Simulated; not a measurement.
# Atomic motion in the optical modes of TiTe₂

TiTe₂, trigonal, space group P3̄m1 (No. 164). Drawn are three of the zone-centre modes. The arrows give direction and relative size of each atom's displacement. Modes computed with PBE, with spin–orbit coupling by linear response (a plane-wave cutoff of 420 eV and 15 × 15 × 8 k-points), at the computed lattice constants.

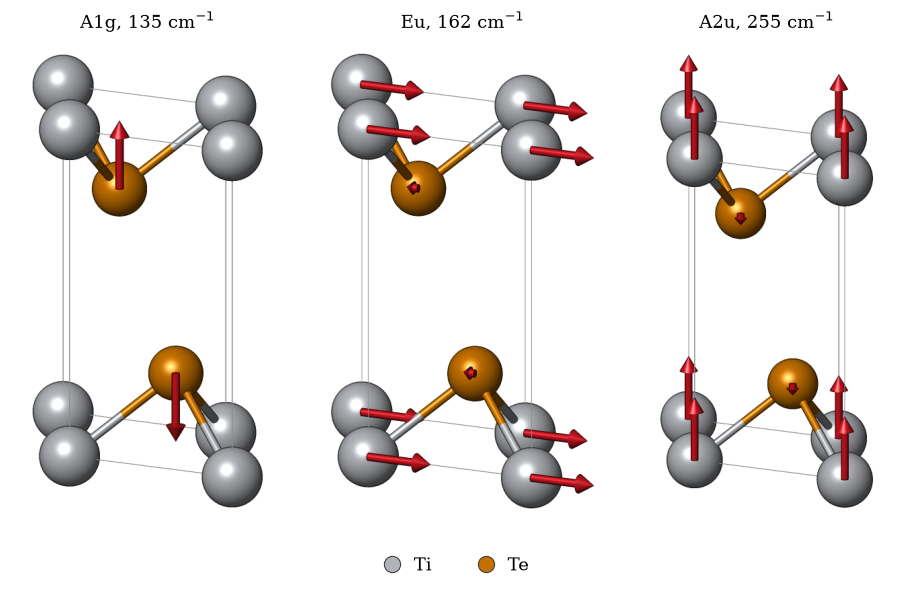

- The A1g mode at 135 cm⁻¹: only Te atoms move.
- The Eu mode at 162 cm⁻¹ is twofold, so the motion can also point elsewhere; in it Ti has 84 % of the kinetic energy.
- The A2u mode at 255 cm⁻¹: Ti has 84 % of the kinetic energy.

Its layers are held together partly by dispersion forces, which PBE leaves out, so spacings and soft modes between them are uncertain.

The run (DFPT phonons, PBE, spin-orbit, TiTe2, 3 atoms, k-mesh 15×15×8, cutoff 420 eV) took 33 min on 4 threads of AMD EPYC 7571, shared host.
